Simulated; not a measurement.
Sr2Zn3As2O2. A set of calculations on one system.

Space group I4/mmm; not relaxed (largest force 0.3 eV/Å); the calculation finds a residual pressure of about −3 GPa at this fixed cell. The cell comes from a database of computed structures, not from a measurement.

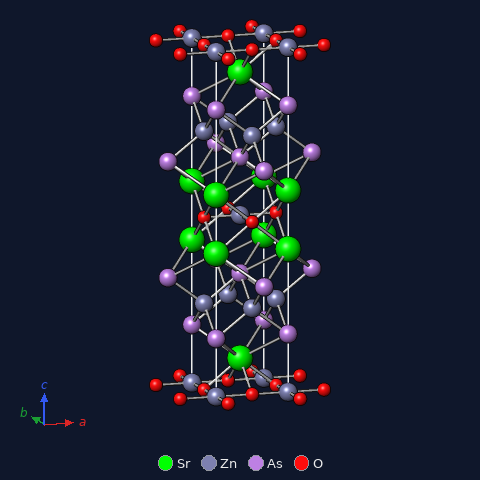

The conventional cell.

```
CELL_PARAMETERS angstrom
4.13192 0.00000 0.00000
0.00000 4.13192 0.00000
0.00000 0.00000 19.11969
ATOMIC_POSITIONS crystal
Sr 0.00000 0.00000 0.41495
Sr 0.50000 0.50000 0.91495
Sr 0.50000 0.50000 0.08505
Sr 0.00000 0.00000 0.58505
Zn 0.00000 0.50000 0.25000
Zn 0.50000 0.00000 0.75000
Zn 0.50000 0.00000 0.25000
Zn 0.00000 0.50000 0.75000
Zn 0.00000 0.00000 0.00000
Zn 0.50000 0.50000 0.50000
As 0.00000 0.00000 0.16834
As 0.50000 0.50000 0.66834
As 0.50000 0.50000 0.33166
As 0.00000 0.00000 0.83166
O 0.00000 0.50000 0.00000
O 0.50000 0.00000 0.50000
O 0.50000 0.00000 0.00000
O 0.00000 0.50000 0.50000
```

Method: DFT r2SCAN, scalar-relativistic, plane waves, PAW.

Core electrons are frozen (PAW), so the maps are meaningful between the atoms, not at the nuclei.

### 1. Bonding charge

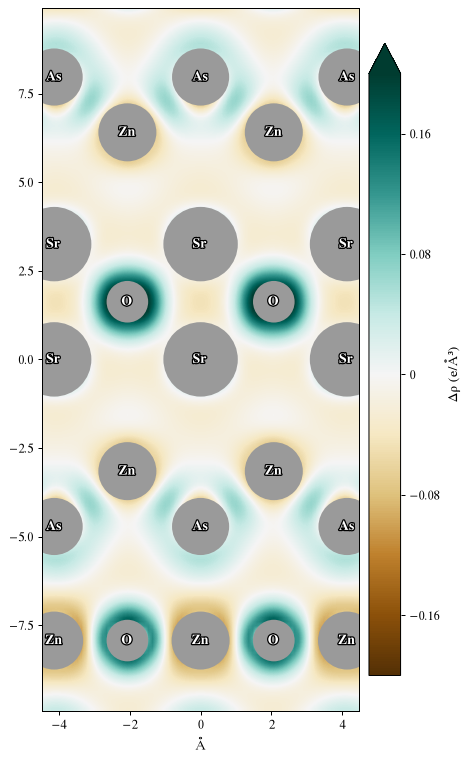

Density of the crystal less the sum of free-atom densities: a map on the (010) plane of the conventional cell, with grey discs over the atomic cores. Cores are masked to 1.0 Å (Sr), 0.8 Å (Zn), 0.8 Å (As) and 0.6 Å (O).

Q: Where does charge go when the atoms form this crystal?

A: O–Zn (2.07 Å): Δρ is +0.008 e/Å³ at the midpoint (close to a masked core, so read it with care). As–Zn (2.59 Å): Δρ is +0.06 e/Å³ at the midpoint. O–Sr (2.63 Å): Δρ is +0.010 e/Å³ at the midpoint, so little or no bond charge builds up halfway. Zn–Zn (2.92 Å): Δρ is about zero at the midpoint (this contact isn't in the plane drawn). Over the whole cell, outside the masked cores, the largest gain lies at the edge of the masked core of O, and the largest loss lies at the edge of the masked core of Zn. In all about 0.26 e an atom is rearranged against the free atoms. Bader charges: Sr +1.54, Zn +0.51 to +1.18, As −1.23 and O −1.41 e.

### 2. Doping

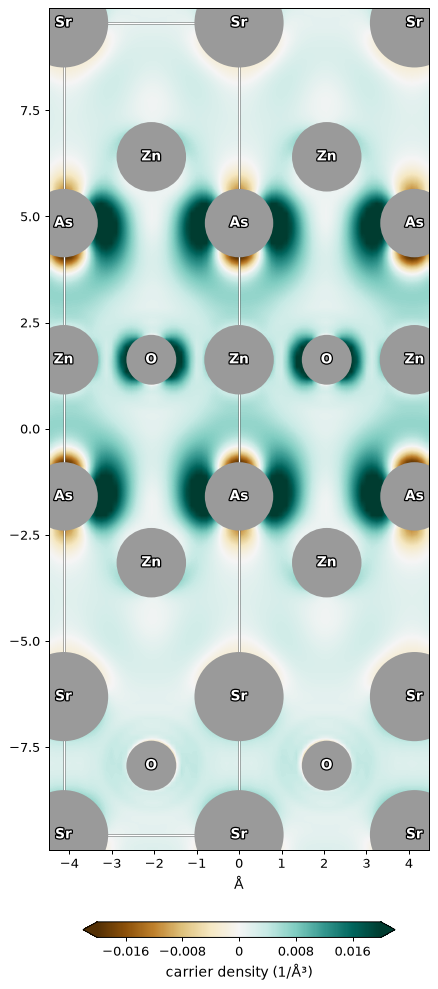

Where the hole sits when 0.25 electron is taken from the 9-atom cell of the calculation (uniform compensating background, atoms fixed); the change of density for each carrier, counted positive where the carrier is: a map on the (010) plane of the conventional cell, with grey discs over the atomic cores. Cores are masked to 1.0 Å (Sr), 0.8 Å (Zn), 0.8 Å (As) and 0.6 Å (O).

Q: Where does the doped charge go?

A: Summed over atomic cells sized by the Bader volumes, the hole divides as As about 55 %, Zn about 15 %, Sr about 15 % and O about 15 %; the most favoured element is As, which fills 35 % of the volume.
- Over the whole cell, outside the cores, it is densest at the edge of the masked cores of As and O.
- The counter-flow of charge adds up to under 0.1 e for each carrier.
- These are shares of the net change, screening included; the states that take the carrier can be more concentrated.

### 3. Change of volume

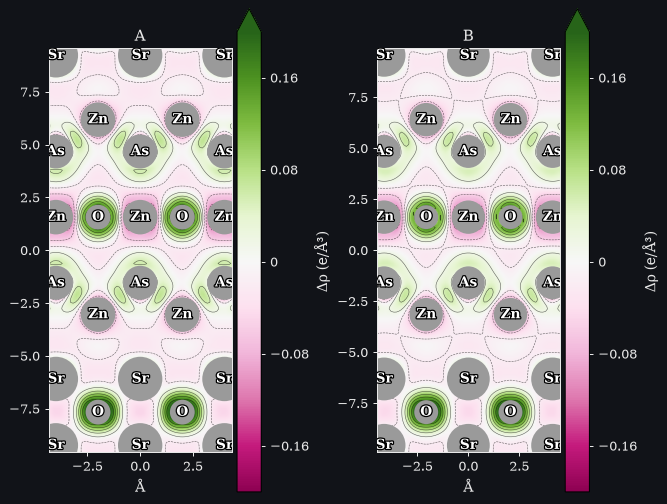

Sr2Zn3As2O2: deformation density on the (010) plane of the conventional cell at two volumes, with the same fractional coordinates and one colour scale. Grey discs cover the cores. Panel A has 90 % of the volume of panel B.

Q: How do bonds, bonding charge and pressure respond to this change of volume?

A: From B to A, As–Zn goes from 2.59 to 2.50 Å, and Δρ at its midpoint from +0.059 to +0.064 e/Å³. The pressure is −2.9 GPa in B and 7.1 GPa in A. Bader charges in B: Sr +1.54, Zn +0.51 to +1.18, As −1.23 and O −1.41 e; in A: Sr +1.51, Zn +0.51 to +1.20, As −1.21 and O −1.40 e. The rearranged charge is 0.26 e an atom in B and 0.25 e in A. The scaled cell isn't relaxed: forces reach 0.3 eV/Å.

### 4. Taking out a sublattice

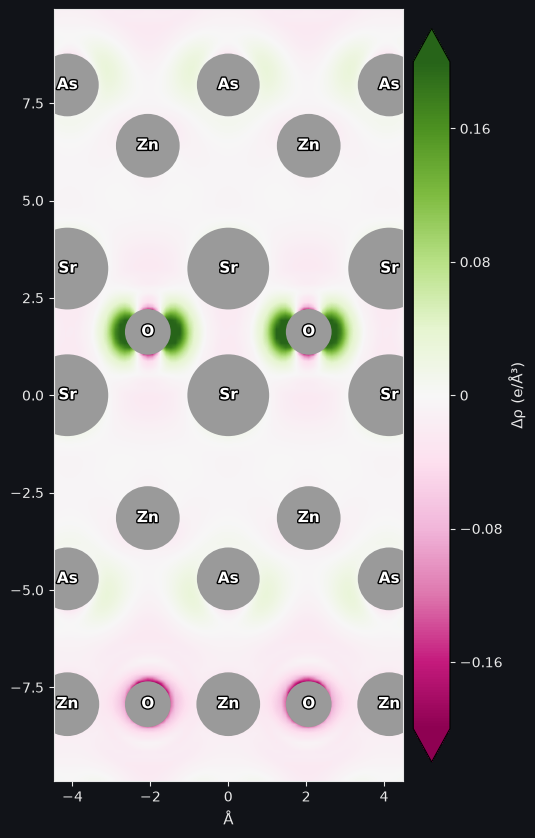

*Density of the crystal less the densities of its Sr sublattice and of the rest (Zn, As and O), each computed alone with the atoms in place (the rest with spin, the Sr sublattice without): a map on the (100) plane of the conventional cell, with grey discs over the atomic cores. Cores are masked to 1.0 Å (Sr), 0.8 Å (Zn), 0.8 Å (As) and 0.6 Å (O).*

Q: How does charge move when the Sr sublattice is put in?

A: Over the whole cell, outside the masked cores, the largest gain lies at the edge of the masked core of O, and the largest loss lies at the edge of the masked core of O.
- About 0.6 e is rearranged for each Sr atom.
- By Bader's partition Sr carries +1.54 e, so it gives electrons to the rest.

Q: What is E(crystal) − E(Sr sublattice) − E(rest) for each Sr atom?

A: E(crystal) − E(Sr sublattice) − E(rest) is −8.1 eV for each Sr atom (negative: bound). The references are the frozen sublattices, not the elements, so this isn't a formation energy. A moment in a sublattice run without spin would make it less negative.

### 5. Putting it together

Charge passes from Sr (Pauling electronegativity 0.95, the largest loss an atom) to O (3.44, the largest gain), the direction that the scale predicts; the Bader charges fall short of whole formal charges, as they usually do. The two pressures give a mean stiffness −ΔP/Δln V of about 96 GPa over this range, with the atoms held at their fractional positions.

Cost: 5 timed runs behind this (inputs of 2 to 9 atoms) took 16 s to 2.7 min of wall time each (median 94 s), on 2 threads of Arm Neoverse N1. Launch command: `dft run input.yaml --threads 2 --pin off --max-ram 4096MiB --backend cpu --events-out ev --progress --plain --runs-dir out`. The hosts were shared, and the program was a development build.
